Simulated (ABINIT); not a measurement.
TiO2 (Anatase), treated twice.

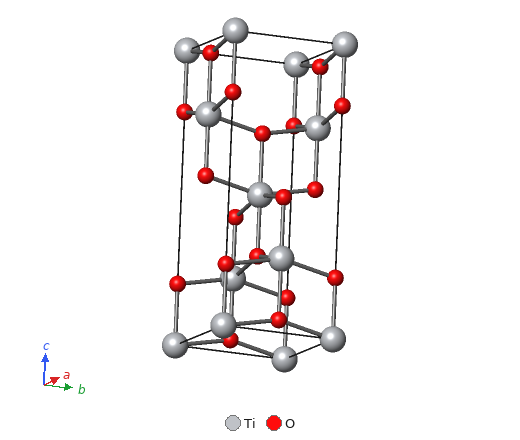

The structure (titanium light grey, oxygen red). Some periodic images of atoms are drawn too.

It takes space group I4_1/amd (No. 141, tetragonal). Conventional cell: a = 3.784 Å, b = 3.784 Å, c = 9.515 Å, α = 90.00°, β = 90.00°, γ = 90.00°. Nearest to Ti lie 6 O at 1.93 to 1.98 Å. Nearest to O lie 3 Ti at 1.93 to 1.98 Å. Farther neighbours and most contacts between anions are not listed.

```xyz
6
Lattice="-1.8921 1.8921 4.7573 1.8921 -1.8921 4.7573 1.8921 1.8921 -4.7573" Properties=species:S:1:pos:R:3 pbc="T T T"
Ti    0.0000    0.0000    0.0000
Ti    0.0000    1.8921    2.3786
O     0.0000    0.0000    1.9800
O     0.0000    1.8921    4.3586
O     0.0000    1.8921    0.3987
O     0.0000    0.0000    7.5346
```

The cell and positions come from the Crystallography Open Database and are kept as given unless a step says otherwise.

The first (ABINIT, G0W0 on LDA, norm-conserving files, 4×4×4 mesh, 117 bands, screening to 106.1 eV, Godby-Needs plasmon pole) moved the gap on the mesh from 2.09 eV to 3.74 eV.

What gap does the second give (ABINIT, evGW0 on LDA, norm-conserving files, 4×4×4 mesh, 117 bands, screening to 106.1 eV, Godby-Needs plasmon pole, carried to self-consistency)?

4.07 eV, that is +0.33 eV from the first. Updating the levels in G widens the gap a little.

Wall times in the study that this comes from, which may hold more runs than are used here (ABINIT, LDA, TiO2, 6 atoms, cutoff 38 Ha), all on 4 MPI ranks of Arm Neoverse V1, shared host:

| run | k-mesh | bands | screening cutoff | frequencies | runs | wall time |
| --- | --- | --- | --- | --- | --- | --- |
| SCF | 8×8×8 | – | – | – | 1 | 3.9 min |
| states at fixed density | 4×4×4 | 127 | – | – | 1 | 1.8 min |
| screening | 4×4×4 | 117 | 3.9 Ha | plasmon pole | 1 | 27 min |
| G0W0 self-energy | 4×4×4 | 117 | 3.9 Ha | plasmon pole | 1 | 82 s |
| evGW0 self-energy, one cycle | 4×4×4 | 117 | 3.9 Ha | plasmon pole | 3 | 24 to 25 min each |

Each time is that of one step. Some steps read the files of earlier runs, which need not all be listed here.

[Paths, hosts, dates, memory and timing lines, banners, echoed tables and standing remarks are left out of the program output.]

[Logs are printed without paths, hosts, clocks, repeated set-up lines and the standing remarks that a program may print on its own settings, such as how far it seeks lower states.]

[Runs of the session that timed out or met a known fault of the program may be left out.]

[Hosts, paths, dates, database ids (printed as entryN), source tags and the programs' standing remarks are cut or masked in the printed files.]

[G0W0 gaps are taken among the corrected bands and points alone; a level outside them can change the order at an edge.]

[Where the unnamed code stands beside ABINIT at settings called matched, ABINIT's density can come from a denser mesh and the files from another edition; pairs whose starting gaps differed by over 0.03 eV were left out, so agreement reads better than it is.]
